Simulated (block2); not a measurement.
# SiO2 (silicon dioxide molecule) at DMRG/STO-6G

What is the energy change on altering one bond length of SiO2 (silicon dioxide molecule) at DMRG/STO-6G? The job is set up through a Python script.

The calculation is run with block2 0.5.4.

2 further runs of the same task are left out: 2 that didn't finish.

## 1. Starting point

SiO2 has 3 atoms, charge 0, and is taken as a singlet. As SMILES, `O=[Si]=O`. The coordinates come from a PBE0-D4/def2-TZVP relaxation.

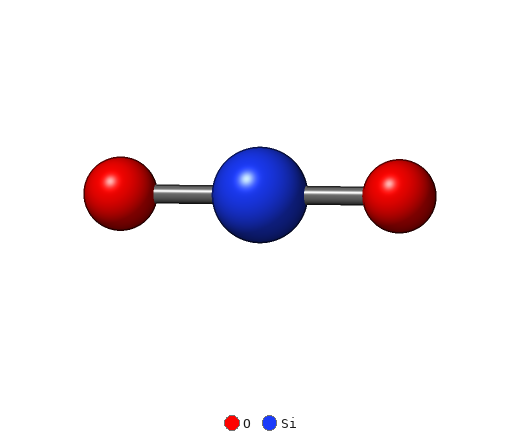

The structure, seen from a chosen angle (oxygen red, silicon blue).

## 2. A single-point energy at DMRG/STO-6G

run_dmrg.py reads:

```python
import numpy as np
from pyscf import cc, dft, gto, mcscf, mp, scf
from pyblock2._pyscf.ao2mo import integrals as itg
from pyblock2.driver.core import DMRGDriver, SymmetryTypes

geom = """
O      0.697730     1.229600     0.518760
Si    -0.000010     0.000000     0.000000
O     -0.697730    -1.229610    -0.518760
"""
mol = gto.M(
    atom=geom,
    basis="sto-6g",
    verbose=4,
    max_memory=2000,
)
print("basis functions          = %d" % (mol.nao))
mf = scf.RHF(mol)
mf.conv_tol = 1e-10
mf.max_cycle = 200
mf.kernel()
if not mf.converged:
    mf = mf.newton().run(mf.mo_coeff, mf.mo_occ)
print("reference energy         = %.10f" % (mf.e_tot))
# single-reference ladder for comparison
ref = mf
pt = mp.MP2(ref, frozen=7).run()
mycc = cc.CCSD(ref, frozen=7)
mycc.max_cycle = 150
mycc.kernel()
print(f"E(MP2)                   = {pt.e_tot:.10f}")
if mycc.converged:
    print(f"E(CCSD)                  = {mycc.e_tot:.10f}")
    print(f"E(CCSD(T))               = {mycc.e_tot + mycc.ccsd_t():.10f}")
    print(f"T1                       = {mycc.get_t1_diagnostic():.4f}")
# a few density functionals on the same geometry and basis
ks = dft.RKS(mol, xc="tpssh").set(conv_tol=1e-9, verbose=3).run()
if ks.converged:
    print("E(TPSSh)                 = %.8f" % (ks.e_tot))
ks = dft.RKS(mol, xc="lda,vwn5").set(conv_tol=1e-9, verbose=3).run()
if ks.converged:
    print(f"E(SVWN5)                 = {ks.e_tot:.8f}")
ks = dft.RKS(mol, xc="r2scan").set(conv_tol=1e-9, verbose=3).run()
if ks.converged:
    print(f"E(r2SCAN)                = {ks.e_tot:.8f}")
ks = dft.RKS(mol, xc="m062x").set(conv_tol=1e-9, verbose=3).run()
if ks.converged:
    print("E(M06-2X)                = %.8f" % (ks.e_tot))
# CCSD natural orbitals
occ_no, mo = mcscf.addons.make_natural_orbitals(cc.CCSD(mf, frozen=7).run())
mf.mo_coeff = mo
ncas, n_elec, spin, ecore, h1e, g2e, orb_sym = itg.get_rhf_integrals(mf, ncore=7, ncas=12, pg_symm=False, g2e_symm=1)
dmrg = DMRGDriver(scratch="./tmp", symm_type=SymmetryTypes.SU2, stack_mem=1500 << 20, n_threads=1)
# orbital ordering
idx = dmrg.orbital_reordering(h1e, g2e, method="fiedler")
print("orbital order:", idx.tolist())
h1e = h1e[np.ix_(idx, idx)]
g2e = g2e[np.ix_(idx, idx, idx, idx)]
orb_sym = np.array(orb_sym)[idx]
dmrg.initialize_system(n_sites=ncas, n_elec=n_elec, spin=spin, orb_sym=orb_sym)
mpo = dmrg.get_qc_mpo(h1e=h1e, g2e=g2e, ecore=ecore, iprint=0)
occs = np.array([1.9] * 8 + [0.1] * 4)[idx]
psi = dmrg.get_random_mps(tag="GS", bond_dim=75, nroots=1, occs=occs)
bond_dims = [75] * 4 + [100] * 3
noises = [0.0001] * 4 + [1e-05] * 3 + [0]
thrds = [1e-08] * 7
e = dmrg.dmrg(mpo, psi, n_sweeps=13, tol=1e-06, bond_dims=bond_dims, noises=noises, thrds=thrds, iprint=2)
ms, dws, es = dmrg.get_dmrg_results()
print("max discarded weight     = %.3e" % (dws[-1]))
print("total energy             = %.10f" % (e))
dm1 = dmrg.get_1pdm(psi)
print("natural occupations      =", np.round(np.linalg.eigvalsh(dm1)[::-1], 5).tolist())
c_act = mf.mo_coeff[:, 7:19][:, idx]
dm_ao = c_act @ dm1 @ c_act.T + 2 * mf.mo_coeff[:, :7] @ mf.mo_coeff[:, :7].T
print("dipole moment (debye)    =", np.round(scf.hf.dip_moment(mol, dm_ao, verbose=0), 4).tolist())
print("largest bipartite entropy = %.4f" % (max(dmrg.get_bipartite_entanglement(psi))))
csf, coef = dmrg.get_csf_coefficients(psi, cutoff=0.08, iprint=1)
print("leading coefficient squared = %.4f" % (np.max(np.abs(coef)) ** 2))
# FCI check
ci = mcscf.CASCI(mf, 12, (8, 8))
ci.fix_spin_(ss=0)
ci.fcisolver.conv_tol = 1e-10
ci.fcisolver.max_cycle = 200
ci.kernel()
print("exact diagonalisation    = %.10f" % (ci.e_tot))
```

Run with:

```sh
python run_dmrg.py
```

Output:

```text
[INPUT] verbose = 4
[INPUT] num. atoms = 3
[INPUT] num. electrons = 30
[INPUT] charge = 0
[INPUT] spin (= nelec alpha-beta = 2S) = 0
[INPUT] symmetry False subgroup None
[INPUT] Mole.unit = angstrom
[INPUT] Symbol           X                Y                Z      unit          X                Y                Z       unit  Magmom
[INPUT]  1 O      0.697730000000   1.229600000000   0.518760000000 AA    1.318518608893   2.323607242765   0.980314324379 Bohr   0.0
[INPUT]  2 Si    -0.000010000000   0.000000000000   0.000000000000 AA   -0.000018897261   0.000000000000   0.000000000000 Bohr   0.0
[INPUT]  3 O     -0.697730000000  -1.229610000000  -0.518760000000 AA   -1.318518608893  -2.323626140026  -0.980314324379 Bohr   0.0

nuclear repulsion = 89.9564389905779
number of shells = 11
number of NR pGTOs = 114
number of NR cGTOs = 19
basis = sto-6g
ecp = {}
CPU time:         0.44
basis functions          = 19

******** <class 'pyscf.scf.hf.RHF'> ********
method = RHF
initial guess = minao
damping factor = 0
level_shift factor = 0
DIIS = <class 'pyscf.scf.diis.CDIIS'>
diis_start_cycle = 1
diis_space = 8
diis_damp = 0
SCF conv_tol = 1e-10
SCF conv_tol_grad = None
SCF max_cycles = 200
direct_scf = True
direct_scf_tol = 1e-13
chkfile to save SCF result = tmpwtnh0sq_
max_memory 2000 MB (current use 108 MB)
Set gradient conv threshold to 1e-05
Initial guess from minao.
init E= -436.939873146782
  HOMO = -0.448043726248699  LUMO = -0.0160200123633421  gap/eV = 11.75596
cycle= 1 E= -436.587324346478  delta_E= 0.353  |g|= 0.781  |ddm|= 2.76
  HOMO = -0.14537043660328  LUMO = 0.269889100723238  gap/eV = 11.29979
cycle= 2 E= -436.741445970565  delta_E= -0.154  |g|= 0.538  |ddm|= 1.95
  HOMO = -0.285142622280798  LUMO = 0.281705921131656  gap/eV = 15.42473
cycle= 3 E= -436.842602091647  delta_E= -0.101  |g|= 0.0199  |ddm|= 0.721
  HOMO = -0.291694769631189  LUMO = 0.292266640266936  gap/eV = 15.89040
cycle= 4 E= -436.842873450408  delta_E= -0.000271  |g|= 0.00581  |ddm|= 0.0586
  HOMO = -0.290512768793906  LUMO = 0.291445216329302  gap/eV = 15.83588
cycle= 5 E= -436.84290192081  delta_E= -2.85e-05  |g|= 0.00225  |ddm|= 0.0169
  HOMO = -0.290608759229762  LUMO = 0.290967663072183  gap/eV = 15.82550
cycle= 6 E= -436.842907731378  delta_E= -5.81e-06  |g|= 0.000162  |ddm|= 0.0113
  HOMO = -0.290655223124553  LUMO = 0.290967774434066  gap/eV = 15.82677
cycle= 7 E= -436.842907744473  delta_E= -1.31e-08  |g|= 2.08e-05  |ddm|= 0.000449
  HOMO = -0.290658010875619  LUMO = 0.290974535174487  gap/eV = 15.82703
cycle= 8 E= -436.842907744574  delta_E= -1.01e-10  |g|= 9.67e-06  |ddm|= 3.44e-05
  HOMO = -0.290658122613258  LUMO = 0.290974912828391  gap/eV = 15.82704
cycle= 9 E= -436.842907744607  delta_E= -3.34e-11  |g|= 4.94e-07  |ddm|= 1.3e-05
  HOMO = -0.290658195066652  LUMO = 0.290975087447929  gap/eV = 15.82705
Extra cycle  E= -436.842907744607  delta_E= 6.82e-13  |g|= 3.94e-07  |ddm|= 1.06e-06
converged SCF energy = -436.842907744607
reference energy         = -436.8429077446

******** <class 'pyscf.mp.mp2.RMP2'> ********
nocc = 8, nmo = 12
frozen orbitals 7
max_memory 2000 MB (current use 122 MB)
E(RMP2) = -437.048330505273  E_corr = -0.205422760666377
E(SCS-RMP2) = -437.038057205502  E_corr = -0.195149460895187
E_corr(same-spin) = -0.0592590598897675
E_corr(oppo-spin) = -0.146163700776609

******** <class 'pyscf.cc.ccsd.CCSD'> ********
CC2 = 0
CCSD nocc = 8, nmo = 12
frozen orbitals 7
max_cycle = 150
direct = 0
conv_tol = 1e-07
conv_tol_normt = 1e-05
diis_space = 6
diis_start_cycle = 0
diis_start_energy_diff = 1e+09
max_memory 2000 MB (current use 122 MB)
Init t2, MP2 energy = -437.048330512436  E_corr(MP2) -0.205422767829528
Init E_corr(CCSD) = -0.205422767829599
cycle = 1  E_corr(CCSD) = -0.152624759849918  dE = 0.052798008  norm(t1,t2) = 0.184412
cycle = 2  E_corr(CCSD) = -0.208535994654855  dE = -0.0559112348  norm(t1,t2) = 0.0994805
cycle = 3  E_corr(CCSD) = -0.189423423134138  dE = 0.0191125715  norm(t1,t2) = 0.0729827
cycle = 4  E_corr(CCSD) = -0.191028887618624  dE = -0.00160546448  norm(t1,t2) = 0.00781205
cycle = 5  E_corr(CCSD) = -0.191351163309358  dE = -0.000322275691  norm(t1,t2) = 0.00150306
cycle = 6  E_corr(CCSD) = -0.191452500321048  dE = -0.000101337012  norm(t1,t2) = 0.000718236
cycle = 7  E_corr(CCSD) = -0.191390624548121  dE = 6.18757729e-05  norm(t1,t2) = 0.000315686
cycle = 8  E_corr(CCSD) = -0.191393543505823  dE = -2.9189577e-06  norm(t1,t2) = 7.59656e-05
cycle = 9  E_corr(CCSD) = -0.191390283520476  dE = 3.25998535e-06  norm(t1,t2) = 3.52211e-05
cycle = 10  E_corr(CCSD) = -0.191390981689449  dE = -6.98168973e-07  norm(t1,t2) = 7.48897e-06
cycle = 11  E_corr(CCSD) = -0.191391002103829  dE = -2.04143806e-08  norm(t1,t2) = 2.67651e-06
CCSD converged
E(CCSD) = -437.0342987467106  E_corr = -0.1913910021038295
E(MP2)                   = -437.0483305053
E(CCSD)                  = -437.0342987467
CCSD(T) correction = -0.0368242096117415
E(CCSD(T))               = -437.0711229563
T1                       = 0.0388
radial grids:
    Treutler-Ahlrichs [JCP 102, 346 (1995); DOI:10.1063/1.469408] (M4) radial grids

becke partition: Becke, JCP 88, 2547 (1988); DOI:10.1063/1.454033
pruning grids: <function nwchem_prune at 0xfb7316a7c180>
grids dens level: 3
symmetrized grids: False
atomic radii adjust function: <function treutler_atomic_radii_adjust at 0xfb7316a7c680>
tot grids = 47344
converged SCF energy = -438.171555117163
E(TPSSh)                 = -438.17155512
radial grids:
    Treutler-Ahlrichs [JCP 102, 346 (1995); DOI:10.1063/1.469408] (M4) radial grids

becke partition: Becke, JCP 88, 2547 (1988); DOI:10.1063/1.454033
pruning grids: <function nwchem_prune at 0xfb7316a7c180>
[... 15 lines left out ...]
converged SCF energy = -438.083007654964
[... 38 lines left out ...]
CCSD converged
[... 29 lines left out ...]
 --> Site =    2-   3 .. Mmps =   30 Ndav =   6 E =   -436.9311574011 Error = 0.00e+00 FLOPS = 1.82e+09 Tdav = 0.00 T = 0.01
[... 2 lines left out ...]
 --> Site =    5-   6 .. Mmps =   75 Ndav =  13 E =   -437.0284569749 Error = 4.07e-08 FLOPS = 2.72e+09 Tdav = 0.05 T = 0.10
[... 2 lines left out ...]
 --> Site =    8-   9 .. Mmps =   75 Ndav =   6 E =   -437.0345916580 Error = 5.70e-17 FLOPS = 1.71e+09 Tdav = 0.00 T = 0.03
[... 11 lines left out ...]
 <-- Site =   10-  11 .. Mmps =    3 Ndav =   1 E =   -437.0473169182 Error = 0.00e+00 FLOPS = 5.79e+08 Tdav = 0.00 T = 0.00
[... 2 lines left out ...]
 <-- Site =    7-   8 .. Mmps =   75 Ndav =   8 E =   -437.0576848149 Error = 5.61e-09 FLOPS = 3.29e+09 Tdav = 0.03 T = 0.06
[... 2 lines left out ...]
 <-- Site =    4-   5 .. Mmps =   75 Ndav =  10 E =   -437.0655459715 Error = 4.32e-06 FLOPS = 4.14e+09 Tdav = 0.20 T = 0.28
[... 2 lines left out ...]
 <-- Site =    1-   2 .. Mmps =   75 Ndav =   9 E =   -437.0669348810 Error = 2.41e-19 FLOPS = 1.52e+09 Tdav = 0.00 T = 0.02
[... 11 lines left out ...]
 --> Site =    1-   2 .. Mmps =   10 Ndav =   1 E =   -437.0669348810 Error = 0.00e+00 FLOPS = 1.29e+09 Tdav = 0.00 T = 0.01
[... 2 lines left out ...]
 --> Site =    4-   5 .. Mmps =   75 Ndav =  10 E =   -437.0684059358 Error = 1.68e-05 FLOPS = 4.02e+09 Tdav = 0.16 T = 0.23
[... 2 lines left out ...]
 --> Site =    7-   8 .. Mmps =   75 Ndav =   4 E =   -437.0685842860 Error = 5.02e-08 FLOPS = 3.31e+09 Tdav = 0.01 T = 0.06
[... 2 lines left out ...]
 --> Site =   10-  11 .. Mmps =   58 Ndav =   1 E =   -437.0685848035 Error = 3.69e-21 FLOPS = 5.43e+08 Tdav = 0.00 T = 0.01
[... 11 lines left out ...]
 <-- Site =    8-   9 .. Mmps =   35 Ndav =   1 E =   -437.0685848035 Error = 0.00e+00 FLOPS = 2.08e+09 Tdav = 0.00 T = 0.02
[... 2 lines left out ...]
 <-- Site =    5-   6 .. Mmps =   75 Ndav =   7 E =   -437.0686306804 Error = 1.42e-05 FLOPS = 4.02e+09 Tdav = 0.14 T = 0.31
[... 2 lines left out ...]
 <-- Site =    2-   3 .. Mmps =   75 Ndav =   2 E =   -437.0685983837 Error = 5.70e-09 FLOPS = 2.27e+09 Tdav = 0.00 T = 0.03
[... 11 lines left out ...]
 --> Site =    0-   1 .. Mmps =    3 Ndav =   1 E =   -437.0685983835 Error = 0.00e+00 FLOPS = 4.21e+08 Tdav = 0.00 T = 0.00
[... 2 lines left out ...]
 --> Site =    3-   4 .. Mmps =  100 Ndav =   3 E =   -437.0685985768 Error = 1.26e-09 FLOPS = 3.43e+09 Tdav = 0.01 T = 0.06
[... 2 lines left out ...]
 --> Site =    6-   7 .. Mmps =  100 Ndav =   5 E =   -437.0686847702 Error = 6.14e-08 FLOPS = 4.06e+09 Tdav = 0.09 T = 0.31
[... 2 lines left out ...]
 --> Site =    9-  10 .. Mmps =  100 Ndav =   1 E =   -437.0686848532 Error = 7.81e-19 FLOPS = 1.42e+09 Tdav = 0.00 T = 0.03
[... 11 lines left out ...]
 <-- Site =    9-  10 .. Mmps =   10 Ndav =   1 E =   -437.0686848532 Error = 0.00e+00 FLOPS = 1.49e+09 Tdav = 0.00 T = 0.02
[... 2 lines left out ...]
 <-- Site =    6-   7 .. Mmps =  100 Ndav =   3 E =   -437.0686849899 Error = 6.80e-08 FLOPS = 4.13e+09 Tdav = 0.07 T = 0.28
 <-- Site =    5-   6 .. Mmps =  100 Ndav =   6 E =   -437.0687004838 Error = 3.62e-06 FLOPS = 4.13e+09 Tdav = 0.24 T = 0.49
 <-- Site =    4-   5 .. Mmps =  100 Ndav =   5 E =   -437.0686969475 Error = 2.18e-06 FLOPS = 4.21e+09 Tdav = 0.15 T = 0.27
 <-- Site =    3-   4 .. Mmps =  100 Ndav =   4 E =   -437.0686900941 Error = 1.81e-08 FLOPS = 3.31e+09 Tdav = 0.03 T = 0.10
 <-- Site =    2-   3 .. Mmps =  100 Ndav =   1 E =   -437.0686900923 Error = 7.08e-11 FLOPS = 2.44e+09 Tdav = 0.00 T = 0.04
 <-- Site =    1-   2 .. Mmps =   97 Ndav =   1 E =   -437.0686900923 Error = 2.86e-20 FLOPS = 1.36e+09 Tdav = 0.00 T = 0.03
 <-- Site =    0-   1 .. Mmps =   59 Ndav =   1 E =   -437.0686900923 Error = 6.83e-21 FLOPS = 6.84e+08 Tdav = 0.00 T = 0.01
[... 8 lines left out ...]
Sweep =    6 | Direction =  forward | Bond dimension =  100 | Noise =  1.00e-05 | Dav threshold =  1.00e-08
 --> Site =    0-   1 .. Mmps =    3 Ndav =   1 E =   -437.0686900923 Error = 0.00e+00 FLOPS = 6.84e+08 Tdav = 0.00 T = 0.00
 --> Site =    1-   2 .. Mmps =   10 Ndav =   1 E =   -437.0686900923 Error = 0.00e+00 FLOPS = 1.44e+09 Tdav = 0.00 T = 0.02
 --> Site =    2-   3 .. Mmps =   35 Ndav =   1 E =   -437.0686900923 Error = 0.00e+00 FLOPS = 2.42e+09 Tdav = 0.00 T = 0.03
 --> Site =    3-   4 .. Mmps =  100 Ndav =   1 E =   -437.0686900923 Error = 2.11e-09 FLOPS = 3.55e+09 Tdav = 0.01 T = 0.06
 --> Site =    4-   5 .. Mmps =  100 Ndav =   5 E =   -437.0686971942 Error = 2.92e-06 FLOPS = 4.21e+09 Tdav = 0.15 T = 0.25
 --> Site =    5-   6 .. Mmps =  100 Ndav =   6 E =   -437.0687012571 Error = 4.32e-06 FLOPS = 4.19e+09 Tdav = 0.24 T = 0.49
 --> Site =    6-   7 .. Mmps =  100 Ndav =   4 E =   -437.0686857342 Error = 6.91e-08 FLOPS = 4.12e+09 Tdav = 0.09 T = 0.32
 --> Site =    7-   8 .. Mmps =  100 Ndav =   2 E =   -437.0686855855 Error = 2.28e-09 FLOPS = 3.60e+09 Tdav = 0.01 T = 0.07
 --> Site =    8-   9 .. Mmps =  100 Ndav =   1 E =   -437.0686855851 Error = 1.56e-11 FLOPS = 2.39e+09 Tdav = 0.00 T = 0.04
 --> Site =    9-  10 .. Mmps =  100 Ndav =   1 E =   -437.0686855851 Error = 4.77e-19 FLOPS = 1.43e+09 Tdav = 0.00 T = 0.03
 --> Site =   10-  11 .. Mmps =   60 Ndav =   1 E =   -437.0686855851 Error = 6.24e-21 FLOPS = 7.18e+08 Tdav = 0.00 T = 0.01
Time elapsed =      7.529 | E =    -437.0687012571 | DE = -7.73e-07 | DW = 4.31792e-06
Time sweep =        1.328 | 1.92 GFLOP/SWP
 | Dmem = 1.94 MB (8%) | Imem = 85.5 KB (96%) | Hmem = 39.3 MB | Wmem = 86.7 KB | Pmem = 821 KB
 | Tread = 0.014 | Twrite = 0.009 | Tfpread = 0.013 | Tfpwrite = 0.008 | Tmporead = 0.000
 | data = 7.25 MB | cpsd = 5.32 MB | Tasync = 0.000
 | Trot = 0.044 | Tctr = 0.001 | Tint = 0.000 | Tmid = 0.000 | Tdctr = 0.008 | Tdiag = 0.007 | Tinfo = 0.021
 | Teff = 0.655 | Tprt = 0.058 | Teig = 0.499 | Tblk = 1.250 | Tmve = 0.077 | Tdm = 0.004 | Tsplt = 0.010 | Tsvd = 0.000 | Torth = 0.000

Sweep =    7 | Direction = backward | Bond dimension =  100 | Noise =  0.00e+00 | Dav threshold =  1.00e-07
 <-- Site =   10-  11 .. Mmps =    3 Ndav =   1 E =   -437.0686855851 Error = 0.00e+00 FLOPS = 7.23e+08 Tdav = 0.00 T = 0.00
 <-- Site =    9-  10 .. Mmps =   10 Ndav =   1 E =   -437.0686855851 Error = 0.00e+00 FLOPS = 1.40e+09 Tdav = 0.00 T = 0.02
 <-- Site =    8-   9 .. Mmps =   35 Ndav =   1 E =   -437.0686855851 Error = 0.00e+00 FLOPS = 2.37e+09 Tdav = 0.00 T = 0.03
 <-- Site =    7-   8 .. Mmps =   84 Ndav =   1 E =   -437.0686855851 Error = 4.49e-22 FLOPS = 3.55e+09 Tdav = 0.01 T = 0.05
 <-- Site =    6-   7 .. Mmps =  100 Ndav =   2 E =   -437.0686857294 Error = 2.55e-09 FLOPS = 4.05e+09 Tdav = 0.04 T = 0.23
 <-- Site =    5-   6 .. Mmps =  100 Ndav =   4 E =   -437.0687016675 Error = 3.07e-06 FLOPS = 4.10e+09 Tdav = 0.15 T = 0.36
 <-- Site =    4-   5 .. Mmps =  100 Ndav =   4 E =   -437.0686988180 Error = 1.47e-06 FLOPS = 4.20e+09 Tdav = 0.12 T = 0.21
 <-- Site =    3-   4 .. Mmps =  100 Ndav =   2 E =   -437.0686932898 Error = 8.22e-14 FLOPS = 3.61e+09 Tdav = 0.01 T = 0.07
 <-- Site =    2-   3 .. Mmps =   73 Ndav =   1 E =   -437.0686932898 Error = 5.15e-20 FLOPS = 2.42e+09 Tdav = 0.00 T = 0.04
 <-- Site =    1-   2 .. Mmps =   39 Ndav =   1 E =   -437.0686932898 Error = 5.04e-20 FLOPS = 1.27e+09 Tdav = 0.00 T = 0.02
 <-- Site =    0-   1 .. Mmps =   18 Ndav =   1 E =   -437.0686932898 Error = 2.08e-20 FLOPS = 3.45e+08 Tdav = 0.00 T = 0.01
Time elapsed =      8.575 | E =    -437.0687016675 | DE = -4.10e-07 | DW = 3.07414e-06
Time sweep =        1.046 | 1.24 GFLOP/SWP
 | Dmem = 1.94 MB (8%) | Imem = 85.5 KB (96%) | Hmem = 39.1 MB | Wmem = 85.9 KB | Pmem = 0 B
 | Tread = 0.007 | Twrite = 0.008 | Tfpread = 0.007 | Tfpwrite = 0.007 | Tmporead = 0.000
 | data = 6.33 MB | cpsd = 4.29 MB | Tasync = 0.000
 | Trot = 0.039 | Tctr = 0.000 | Tint = 0.000 | Tmid = 0.000 | Tdctr = 0.001 | Tdiag = 0.006 | Tinfo = 0.009
 | Teff = 0.630 | Tprt = 0.000 | Teig = 0.326 | Tblk = 0.987 | Tmve = 0.059 | Tdm = 0.000 | Tsplt = 0.008 | Tsvd = 0.000 | Torth = 0.000

max discarded weight     = 3.074e-06
total energy             = -437.0687016675
natural occupations      = [1.99728, 1.99658, 1.95709, 1.95512, 1.95512, 1.91885, 1.91885, 1.91601, 0.12635, 0.12634, 0.11608, 0.01632]
dipole moment (debye)    = [-0.0, 0.0, -0.0]
largest bipartite entropy = 0.6370
DTRIE T =      0.001
Number of CSF =          8 (cutoff =      0.08)
Sum of weights of included CSF =    0.918670272098101

CSF          0 022020222220  =   -0.909356230934140
CSF          1 +2-020222+2-  =    0.148548798356663
CSF          2 0220+-222+2-  =   -0.136260462988005
CSF          3 +2-0+-222220  =   -0.136256644471585
CSF          4 022002222220  =    0.095022646971124
CSF          5 022020222022  =    0.090942673567932
CSF          6 220020222220  =    0.090941789482807
CSF          7 +-20202222+-  =    0.083496721746232
leading coefficient squared = 0.8269

******** <class 'pyscf.mcscf.casci.CASCI'> ********
CAS (8e+8e, 12o), ncore = 7, nvir = 0
natorb = False
canonicalization = True
sorting_mo_energy = False
max_memory 2000 MB (current use 316 MB)
******** <class 'pyscf.fci.addons.SpinPenaltyFCISolver'> ********
max. cycles = 200
conv_tol = 1e-10
davidson only = True
linear dependence = 1e-12
level shift = 0.001
max iter space = 12
max_memory 2000 MB
nroots = 1
pspace_size = 400
spin = None
Density matrix diagonal elements [1.99693145 1.99633033 1.95501956 1.95501956 1.95690186 1.91883014
 1.91883014 1.91612002 0.11652954 0.12646964 0.12646964 0.01654812]
CASCI converged
CASCI E = -437.068712400469  E(CI) = -57.8421824508198  S^2 = 0.0000000
exact diagonalisation    = -437.0687124005
```

Run time: 22 s. Hardware: 1 thread of Arm Neoverse V2, shared host; peak memory 0.3 GiB.

(Continued in part 2 of 2.)
